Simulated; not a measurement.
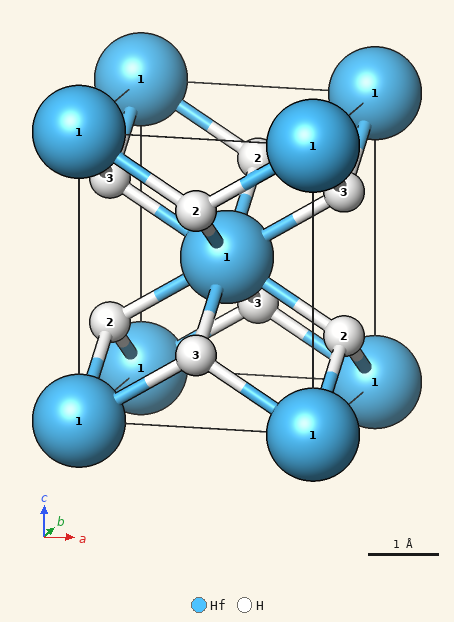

The structure (ball-and-stick view of the cell 2 times as large as that of the calculation, set on its symmetry axes, seen slightly off an axis; atoms are numbered from 1 in the order of the input). An atom can appear more than once, as a periodic image.

## Run report: HfH2, elastic-constant calculation (part 1 of 2)

System: HfH2 (I4/mmm, 3 atoms in the cell).
Method: DFT, PBEsol, all-electron LAPW, scalar-relativistic; elastic constants from stresses of strained cells, no spin polarisation.

The structure derives from an entry of the Crystallography Open Database. It belongs to a series of runs on one base structure; here: ions clamped. Figures and captions count atoms from 1; the log counts them from 0 in places.

Input file:
```yaml
crystal:
  lattice:
    - [-1.73187819297, 1.73187819297, 2.12030776407]
    - [1.73187819297, -1.73187819297, 2.12030776407]
    - [1.73187819297, 1.73187819297, -2.12030776407]
  atoms:
    - { symbol: Hf, position: [0.0, 0.0, 0.0] }
    - { symbol: H, position: [0.75, 0.25, 0.5] }
    - { symbol: H, position: [0.25, 0.75, 0.5] }
kpoints:
  mp_grid: { grid: [12, 12, 12] }
scf:
  occupations: { method: fermi_dirac, width: 0.1 }
hamiltonian:
  xc: pbesol
  pseudopotentials: { kind: all_electron, lapw: { basis_error: 0.0005 } }
elastic:
  mode: clamped_ion
  stencil: two_point
  amplitude: 0.003
```

Launched with:
```bash
dft run input.yaml --threads 2 --pin off --max-ram 5120MiB --backend cpu --events-out ev --progress --plain --runs-dir out
```

Output:
```
LAPW: plane waves up to 9.530 Å⁻¹, error target 5.0e-4 eV per atom; small_component_spin mean_spin; H in spheres of 0.632 Å, 1 of its electrons in bands, Dirac shells []; Hf in spheres of 1.338 Å, 42 of its electrons in bands, Dirac shells [] (how accurate: hamiltonian.pseudopotentials.lapw.basis_error, Limitations)
Engine: dft, x86_64-unknown-linux-gnu
Pseudopotentials: kind: all_electron
Pseudopotential: Hf, LAPW, valence charge 42, lapw/all_electron/scalar/gaussian/Hf, Koelling and Harmon's equation, gaussian nucleus
Pseudopotential: H, LAPW, valence charge 1, lapw/all_electron/scalar/gaussian/H, Koelling and Harmon's equation, gaussian nucleus
Functional definition: PBEsol
  exchange = pbesol_x
  correlation = pbesol_c
Crystal: 3 atoms, lattice volume = 25.439 Å³
Basis set: ecut = 346.0103998859353 eV, 363 PW (Γ), exchange–correlation at level 2
Bands: 27, of which v1, the nominal top of the filled ones, is band 22 counted from 1 (21 counted from 0)
Symmetry: 16 space group operations
Space group: I4/mmm (ITA 139), of the structure as read, at distance tolerance 2.9e-5 Å
k-points: 163 of 1728
Non-local potential: Hf, projectors of the file, none
Non-local potential: H, projectors of the file, none
Initial density: superposition of atomic densities (chi_scale 0.1, normalization cell, long waves kept (reshape's long-wave potential 0.00 eV rms))
Initial wavefunctions: plane waves of lowest kinetic energy (no species holds an atomic orbital)
Functional: x = pbesol(κ = 0.804, μ = 0.12345679012345678), c = pbesol(β = 0.046)
iter 1 solved again at ethr=2.52e-3 eV; its pass at ethr=1.00e-1 eV (dr2=1.11e0 eV) is discarded
SCF iter   1: F=—  HF=-410160.547703 eV  |F-HF|=—  |Δ(HF+E_count)|=         —  Δρ=6.90e-2  dr2=1.11e0  ethr=2.52e-3  ⟨swp⟩=2.0  Hψ=26721  notcnv=0
preconditioner: auto → Kerker (q_TF=auto, 2.989 Å⁻¹)  [metal: Δε(μ)=0.005 eV  Ē_g=18.742 eV  σ=0.100 eV  W_gap=0.01  n_scr=14 (ndim 8)  ℏωp=37.5 eV  f_vac=0.000  D(μ)=0.54/eV (n_scr^D=0)]
SCF iter   2: F=—  HF=-410160.070104 eV  |F-HF|=—  |Δ(HF+E_count)|=   4.78e-1  Δρ=3.89e-2  dr2=3.82e-1  ethr=2.52e-3  ⟨swp⟩=2.2  Hψ=13240  notcnv=0  defer=1
SCF iter   3: F=—  HF=-410159.991937 eV  |F-HF|=—  |Δ(HF+E_count)|=   7.82e-2  Δρ=2.01e-2  dr2=1.17e-1  ethr=8.69e-4  ⟨swp⟩=2.4  Hψ=13369  notcnv=0
SCF iter   4: F=—  HF=-410159.903103 eV  |F-HF|=—  |Δ(HF+E_count)|=   8.88e-2  Δρ=9.87e-3  dr2=3.02e-2  ethr=2.66e-4  ⟨swp⟩=2.1  Hψ=13372  notcnv=0
iter 5 solved again at ethr=3.82e-6 eV; its pass at ethr=6.86e-5 eV (dr2=1.68e-3 eV) is discarded
SCF iter   5: F=—  HF=-410159.903910 eV  |F-HF|=—  |Δ(HF+E_count)|=         —  Δρ=2.31e-3  dr2=1.68e-3  ethr=3.82e-6  ⟨swp⟩=2.0  Hψ=21677  notcnv=0
the basis was enlarged: its passes take 264.0 KiB over the memory plan, 2 of 2 planned eigensolver slots
SCF iter   6: F=—  HF=-410159.904007 eV  |F-HF|=—  |Δ(HF+E_count)|=   9.72e-5  Δρ=8.91e-4  dr2=2.08e-4  ethr=3.82e-6  ⟨swp⟩=2.0  Hψ=12956  notcnv=0
SCF iter   7: F=—  HF=-410159.904015 eV  |F-HF|=—  |Δ(HF+E_count)|=   8.03e-6  Δρ=1.47e-4  dr2=6.51e-6  ethr=4.73e-7  ⟨swp⟩=2.0  Hψ=12956  notcnv=0
SCF iter   8: F=—  HF=-410159.904014 eV  |F-HF|=—  |Δ(HF+E_count)|=   1.33e-6  Δρ=5.91e-5  dr2=1.11e-6  ethr=1.48e-8  ⟨swp⟩=3.0  Hψ=13282  notcnv=0
SCF iter   9: F=—  HF=-410159.904014 eV  |F-HF|=—  |Δ(HF+E_count)|=   2.70e-7  Δρ=9.98e-6  dr2=2.17e-8  ethr=2.53e-9  ⟨swp⟩=2.0  Hψ=12956  notcnv=0
SCF iter  10: F=—  HF=-410159.904014 eV  |F-HF|=—  |Δ(HF+E_count)|=  8.73e-10  Δρ=2.79e-6  dr2=1.22e-9  ethr=4.92e-11  ⟨swp⟩=2.1  Hψ=12973  notcnv=0
SCF iter  11: F=—  HF=-410159.904014 eV  |F-HF|=—  |Δ(HF+E_count)|=   1.05e-9  Δρ=6.19e-7  dr2=8.11e-11  ethr=6.37e-12 (applied; sched 2.78e-12)  ⟨swp⟩=2.0  Hψ=12956  notcnv=0
SCF iter  12: F=—  HF=-410159.904014 eV  |F-HF|=—  |Δ(HF+E_count)|=  6.40e-10  Δρ=1.87e-7  dr2=8.31e-12  ethr=6.37e-12 (applied; sched 1.00e-12)  ⟨swp⟩=2.0  Hψ=12956  notcnv=0
SCF iter  13: F=—  HF=-410159.904014 eV  |F-HF|=—  |Δ(HF+E_count)|=  1.16e-10  Δρ=1.22e-7  dr2=3.03e-12  ethr=6.37e-12 (applied; sched 1.00e-12)  ⟨swp⟩=2.0  Hψ=12956  notcnv=0
SCF iter  14: F=—  HF=-410159.904014 eV  |F-HF|=—  |Δ(HF+E_count)|=  2.91e-10  Δρ=2.81e-8  dr2=1.58e-13  ethr=6.37e-12 (applied; sched 1.00e-12)  ⟨swp⟩=2.0  Hψ=12956  notcnv=0
SCF iter  15: F=-410159.904014 eV  HF=-410159.904014 eV  |F-HF|=0.00e0  |Δ(HF+E_count)|=  5.82e-11  Δρ=1.17e-8  dr2=1.39e-14  ethr=6.37e-12 (applied; sched 1.00e-12)  ⟨swp⟩=2.0  Hψ=12956  notcnv=0
SCF 1 converged in 15 iterations: F = -410159.904014 eV  dr2 = 1.39e-14
Crystal: 3 atoms, lattice volume = 25.362 Å³
Basis set: ecut = 346.7041553639013 eV, 363 PW (Γ), exchange–correlation at level 2
Symmetry: 8 space group operations
k-points: 280 of 1728
Initial density: handed on by an earlier stage of this run
Initial wavefunctions: plane waves of lowest kinetic energy (no species holds an atomic orbital; no wavefunctions were taken with the density)
iter 1 solved again at ethr=7.90e-8 eV; its pass at ethr=1.00e-1 eV (dr2=3.48e-5 eV) is discarded
SCF iter   1: F=—  HF=-410159.903820 eV  |F-HF|=—  |Δ(HF+E_count)|=         —  Δρ=3.08e-4  dr2=3.31e-5  ethr=7.90e-8  ⟨swp⟩=5.0  Hψ=61826  notcnv=0
preconditioner: auto → Kerker (q_TF=auto, 2.991 Å⁻¹)  [metal: Δε(μ)=0.017 eV  Ē_g=19.583 eV  σ=0.100 eV  W_gap=0.04  n_scr=14 (ndim 8)  ℏωp=37.6 eV  f_vac=0.000  D(μ)=0.52/eV (n_scr^D=0)]
SCF iter   2: F=—  HF=-410159.903813 eV  |F-HF|=—  |Δ(HF+E_count)|=   7.15e-6  Δρ=2.12e-4  dr2=1.65e-5  ethr=7.51e-8  ⟨swp⟩=2.0  Hψ=22262  notcnv=0
iter 3 solved again at ethr=3.31e-9 eV; its pass at ethr=3.75e-8 eV (dr2=1.45e-6 eV) is discarded
SCF iter   3: F=—  HF=-410159.903809 eV  |F-HF|=—  |Δ(HF+E_count)|=   3.57e-6  Δρ=6.06e-5  dr2=1.45e-6  ethr=3.31e-9  ⟨swp⟩=2.0  Hψ=37984  notcnv=0
SCF iter   4: F=—  HF=-410159.903806 eV  |F-HF|=—  |Δ(HF+E_count)|=   2.90e-6  Δρ=3.64e-5  dr2=4.87e-7  ethr=3.30e-9  ⟨swp⟩=2.0  Hψ=22268  notcnv=0
SCF iter   5: F=—  HF=-410159.903806 eV  |F-HF|=—  |Δ(HF+E_count)|=   1.47e-7  Δρ=8.16e-6  dr2=1.39e-8  ethr=1.11e-9  ⟨swp⟩=3.0  Hψ=22655  notcnv=0
SCF iter   6: F=—  HF=-410159.903806 eV  |F-HF|=—  |Δ(HF+E_count)|=  6.98e-10  Δρ=2.64e-6  dr2=1.53e-9  ethr=3.15e-11  ⟨swp⟩=2.3  Hψ=22339  notcnv=0
SCF iter   7: F=—  HF=-410159.903806 eV  |F-HF|=—  |Δ(HF+E_count)|=   1.05e-9  Δρ=4.85e-7  dr2=8.40e-11  ethr=6.37e-12 (applied; sched 3.47e-12)  ⟨swp⟩=2.0  Hψ=22262  notcnv=0
SCF iter   8: F=—  HF=-410159.903806 eV  |F-HF|=—  |Δ(HF+E_count)|=  8.15e-10  Δρ=2.18e-7  dr2=1.54e-11  ethr=6.37e-12 (applied; sched 1.00e-12)  ⟨swp⟩=2.0  Hψ=22262  notcnv=0
SCF iter   9: F=—  HF=-410159.903806 eV  |F-HF|=—  |Δ(HF+E_count)|=  1.16e-10  Δρ=4.28e-8  dr2=3.01e-13  ethr=6.37e-12 (applied; sched 1.00e-12)  ⟨swp⟩=2.0  Hψ=22262  notcnv=0
SCF iter  10: F=-410159.903806 eV  HF=-410159.903806 eV  |F-HF|=5.82e-11  |Δ(HF+E_count)|=  1.16e-10  Δρ=1.61e-8  dr2=2.41e-14  ethr=6.37e-12 (applied; sched 1.00e-12)  ⟨swp⟩=2.0  Hψ=22262  notcnv=0
SCF 2 converged in 10 iterations: F = -410159.903806 eV  dr2 = 2.41e-14
Crystal: 3 atoms, lattice volume = 25.515 Å³
Basis set: ecut = 345.3201045373426 eV, 363 PW (Γ), exchange–correlation at level 2
iter 1 solved again at ethr=7.83e-8 eV; its pass at ethr=1.00e-1 eV (dr2=3.45e-5 eV) is discarded
SCF iter   1: F=—  HF=-410159.903825 eV  |F-HF|=—  |Δ(HF+E_count)|=         —  Δρ=3.04e-4  dr2=3.24e-5  ethr=7.83e-8  ⟨swp⟩=5.0  Hψ=61819  notcnv=0
preconditioner: auto → Kerker (q_TF=auto, 2.988 Å⁻¹)  [metal: Δε(μ)=0.015 eV  Ē_g=19.559 eV  σ=0.100 eV  W_gap=0.04  n_scr=14 (ndim 8)  ℏωp=37.5 eV  f_vac=0.000  D(μ)=0.52/eV (n_scr^D=0)]
SCF iter   2: F=—  HF=-410159.903818 eV  |F-HF|=—  |Δ(HF+E_count)|=   7.01e-6  Δρ=2.09e-4  dr2=1.62e-5  ethr=7.35e-8  ⟨swp⟩=2.0  Hψ=22264  notcnv=0
iter 3 solved again at ethr=3.27e-9 eV; its pass at ethr=3.67e-8 eV (dr2=1.44e-6 eV) is discarded
SCF iter   3: F=—  HF=-410159.903815 eV  |F-HF|=—  |Δ(HF+E_count)|=   3.33e-6  Δρ=5.99e-5  dr2=1.44e-6  ethr=3.27e-9  ⟨swp⟩=2.0  Hψ=37986  notcnv=0
SCF iter   4: F=—  HF=-410159.903812 eV  |F-HF|=—  |Δ(HF+E_count)|=   2.98e-6  Δρ=3.60e-5  dr2=4.80e-7  ethr=3.27e-9  ⟨swp⟩=2.0  Hψ=22268  notcnv=0
SCF iter   5: F=—  HF=-410159.903812 eV  |F-HF|=—  |Δ(HF+E_count)|=   1.32e-7  Δρ=8.06e-6  dr2=1.34e-8  ethr=1.09e-9  ⟨swp⟩=3.0  Hψ=22660  notcnv=0
SCF iter   6: F=—  HF=-410159.903812 eV  |F-HF|=—  |Δ(HF+E_count)|=   1.34e-9  Δρ=2.86e-6  dr2=1.76e-9  ethr=3.06e-11  ⟨swp⟩=2.3  Hψ=22347  notcnv=0
SCF iter   7: F=—  HF=-410159.903812 eV  |F-HF|=—  |Δ(HF+E_count)|=  2.91e-10  Δρ=5.78e-7  dr2=1.21e-10  ethr=6.38e-12 (applied; sched 4.00e-12)  ⟨swp⟩=2.0  Hψ=22264  notcnv=0
SCF iter   8: F=—  HF=-410159.903812 eV  |F-HF|=—  |Δ(HF+E_count)|=  1.16e-10  Δρ=3.08e-7  dr2=2.91e-11  ethr=6.38e-12 (applied; sched 1.00e-12)  ⟨swp⟩=2.0  Hψ=22264  notcnv=0
SCF iter   9: F=—  HF=-410159.903812 eV  |F-HF|=—  |Δ(HF+E_count)|=  5.82e-10  Δρ=4.81e-8  dr2=4.10e-13  ethr=6.38e-12 (applied; sched 1.00e-12)  ⟨swp⟩=2.0  Hψ=22264  notcnv=0
SCF iter  10: F=-410159.903812 eV  HF=-410159.903812 eV  |F-HF|=1.16e-10  |Δ(HF+E_count)|=  1.16e-10  Δρ=1.54e-8  dr2=2.05e-14  ethr=6.38e-12 (applied; sched 1.00e-12)  ⟨swp⟩=2.0  Hψ=22264  notcnv=0
SCF 3 converged in 10 iterations: F = -410159.903812 eV  dr2 = 2.05e-14
iter 1 solved again at ethr=8.85e-9 eV; its pass at ethr=1.00e-1 eV (dr2=3.89e-6 eV) is discarded
SCF iter   1: F=—  HF=-410159.903900 eV  |F-HF|=—  |Δ(HF+E_count)|=         —  Δρ=1.01e-4  dr2=2.27e-6  ethr=8.85e-9  ⟨swp⟩=6.0  Hψ=38759  notcnv=0
preconditioner: auto → Kerker (q_TF=auto, 2.991 Å⁻¹)  [metal: Δε(μ)=0.026 eV  Ē_g=19.581 eV  σ=0.100 eV  W_gap=0.06  n_scr=14 (ndim 8)  ℏωp=37.6 eV  f_vac=0.000  D(μ)=0.51/eV (n_scr^D=0)]
SCF iter   2: F=—  HF=-410159.903900 eV  |F-HF|=—  |Δ(HF+E_count)|=   1.82e-7  Δρ=6.80e-5  dr2=1.20e-6  ethr=5.17e-9  ⟨swp⟩=2.0  Hψ=12955  notcnv=0
SCF iter   3: F=—  HF=-410159.903900 eV  |F-HF|=—  |Δ(HF+E_count)|=   1.98e-8  Δρ=3.06e-5  dr2=2.96e-7  ethr=2.74e-9  ⟨swp⟩=2.0  Hψ=12955  notcnv=0
SCF iter   4: F=—  HF=-410159.903900 eV  |F-HF|=—  |Δ(HF+E_count)|=   3.38e-7  Δρ=1.93e-5  dr2=1.40e-7  ethr=6.73e-10  ⟨swp⟩=2.0  Hψ=12955  notcnv=0
iter 5 solved again at ethr=1.08e-11 eV; its pass at ethr=3.19e-10 eV (dr2=4.75e-9 eV) is discarded
SCF iter   5: F=—  HF=-410159.903900 eV  |F-HF|=—  |Δ(HF+E_count)|=   1.82e-8  Δρ=4.46e-6  dr2=4.75e-9  ethr=1.08e-11  ⟨swp⟩=2.0  Hψ=21998  notcnv=0
SCF iter   6: F=—  HF=-410159.903900 eV  |F-HF|=—  |Δ(HF+E_count)|=  4.07e-10  Δρ=1.48e-6  dr2=4.49e-10  ethr=1.08e-11  ⟨swp⟩=2.0  Hψ=12955  notcnv=0
SCF iter   7: F=—  HF=-410159.903900 eV  |F-HF|=—  |Δ(HF+E_count)|=  6.40e-10  Δρ=3.11e-7  dr2=2.16e-11  ethr=6.37e-12 (applied; sched 1.02e-12)  ⟨swp⟩=2.0  Hψ=12955  notcnv=0
SCF iter   8: F=—  HF=-410159.903900 eV  |F-HF|=—  |Δ(HF+E_count)|=  1.16e-10  Δρ=1.13e-7  dr2=2.78e-12  ethr=6.37e-12 (applied; sched 1.00e-12)  ⟨swp⟩=2.0  Hψ=12955  notcnv=0
SCF iter   9: F=—  HF=-410159.903900 eV  |F-HF|=—  |Δ(HF+E_count)|=  4.66e-10  Δρ=2.47e-8  dr2=1.47e-13  ethr=6.37e-12 (applied; sched 1.00e-12)  ⟨swp⟩=2.0  Hψ=12955  notcnv=0
SCF iter  10: F=-410159.903900 eV  HF=-410159.903900 eV  |F-HF|=1.16e-10  |Δ(HF+E_count)|=  8.15e-10  Δρ=5.64e-9  dr2=5.87e-15  ethr=6.37e-12 (applied; sched 1.00e-12)  ⟨swp⟩=2.0  Hψ=12955  notcnv=0
SCF 4 converged in 10 iterations: F = -410159.903900 eV  dr2 = 5.87e-15
iter 1 solved again at ethr=8.94e-9 eV; its pass at ethr=1.00e-1 eV (dr2=3.94e-6 eV) is discarded
SCF iter   1: F=—  HF=-410159.903879 eV  |F-HF|=—  |Δ(HF+E_count)|=         —  Δρ=1.01e-4  dr2=2.27e-6  ethr=8.94e-9  ⟨swp⟩=6.0  Hψ=38731  notcnv=0
preconditioner: auto → Kerker (q_TF=auto, 2.988 Å⁻¹)  [metal: Δε(μ)=0.008 eV  Ē_g=19.560 eV  σ=0.100 eV  W_gap=0.02  n_scr=14 (ndim 8)  ℏωp=37.5 eV  f_vac=0.000  D(μ)=0.53/eV (n_scr^D=0)]
SCF iter   2: F=—  HF=-410159.903879 eV  |F-HF|=—  |Δ(HF+E_count)|=   2.12e-7  Δρ=6.79e-5  dr2=1.20e-6  ethr=5.16e-9  ⟨swp⟩=2.0  Hψ=12956  notcnv=0
SCF iter   3: F=—  HF=-410159.903879 eV  |F-HF|=—  |Δ(HF+E_count)|=   7.89e-8  Δρ=3.01e-5  dr2=2.88e-7  ethr=2.73e-9  ⟨swp⟩=2.0  Hψ=12956  notcnv=0
SCF iter   4: F=—  HF=-410159.903878 eV  |F-HF|=—  |Δ(HF+E_count)|=   3.78e-7  Δρ=1.92e-5  dr2=1.39e-7  ethr=6.55e-10  ⟨swp⟩=2.0  Hψ=12956  notcnv=0
iter 5 solved again at ethr=1.11e-11 eV; its pass at ethr=3.17e-10 eV (dr2=4.90e-9 eV) is discarded
SCF iter   5: F=—  HF=-410159.903878 eV  |F-HF|=—  |Δ(HF+E_count)|=   1.81e-8  Δρ=4.45e-6  dr2=4.90e-9  ethr=1.11e-11  ⟨swp⟩=2.0  Hψ=22000  notcnv=0
SCF iter   6: F=—  HF=-410159.903878 eV  |F-HF|=—  |Δ(HF+E_count)|=  9.90e-10  Δρ=1.50e-6  dr2=4.64e-10  ethr=1.11e-11  ⟨swp⟩=2.0  Hψ=12956  notcnv=0
SCF iter   7: F=—  HF=-410159.903878 eV  |F-HF|=—  |Δ(HF+E_count)|=  3.49e-10  Δρ=3.17e-7  dr2=2.23e-11  ethr=6.38e-12 (applied; sched 1.05e-12)  ⟨swp⟩=2.0  Hψ=12956  notcnv=0
SCF iter   8: F=—  HF=-410159.903878 eV  |F-HF|=—  |Δ(HF+E_count)|=  3.49e-10  Δρ=1.12e-7  dr2=2.75e-12  ethr=6.38e-12 (applied; sched 1.00e-12)  ⟨swp⟩=2.0  Hψ=12956  notcnv=0
SCF iter   9: F=—  HF=-410159.903878 eV  |F-HF|=—  |Δ(HF+E_count)|=  7.57e-10  Δρ=2.54e-8  dr2=1.55e-13  ethr=6.38e-12 (applied; sched 1.00e-12)  ⟨swp⟩=2.0  Hψ=12956  notcnv=0
SCF iter  10: F=-410159.903878 eV  HF=-410159.903878 eV  |F-HF|=1.75e-10  |Δ(HF+E_count)|=  4.66e-10  Δρ=6.07e-9  dr2=7.15e-15  ethr=6.38e-12 (applied; sched 1.00e-12)  ⟨swp⟩=2.0  Hψ=12956  notcnv=0
SCF 5 converged in 10 iterations: F = -410159.903878 eV  dr2 = 7.15e-15
Basis set: ecut = 346.01091890250837 eV, 363 PW (Γ), exchange–correlation at level 2
Symmetry: 4 space group operations
k-points: 476 of 1728
iter 1 solved again at ethr=1.32e-7 eV; its pass at ethr=1.00e-1 eV (dr2=5.82e-5 eV) is discarded
```

The PBEsol elastic-constant run behind this (3 atoms in its input) took 6.2 min (wall time) on 2 threads of Intel Xeon Platinum 8259CL (Skylake/Cascade Lake), with a peak memory of 1.4 GiB. The host was shared, so the time is rough. The program was a development build.
